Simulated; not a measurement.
# InBi: reflectivity from infrared to ultraviolet

InBi in the tetragonal space group P4/nmm, a = 4.959 Å and c = 4.840 Å. The run used PBE, from independent transitions between the bands, on a mesh of 8 × 8 × 8 k-points. The carriers enter as a Drude term with a damping of 0.10 eV, which is set by hand. The field points along the optic axis.

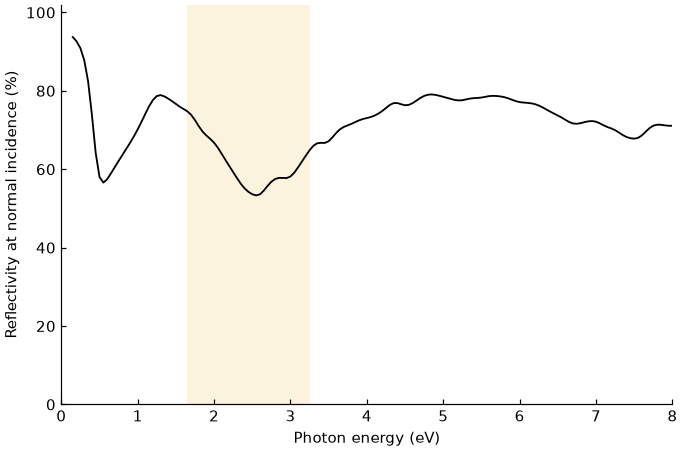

At 0.5 eV the metal reflects 58 % of the light. Within the visible range (shaded) the value runs between 53 and 75 %. It stays above one half up to 8 eV. The carriers alone would have a plasma energy of 3.7 eV; transitions between bands shape the curve as well.

Local fields are left out. Spin–orbit coupling, sizeable for Bi and In, isn't included.

Values given without a source come from calculations.

The run (SCF and optical response, PBE, InBi, 4 atoms, k-mesh 6×6×6, cutoff 420 eV, dense mesh 8×8×8) took 38 min on 2 threads of Arm Neoverse N1, shared host.
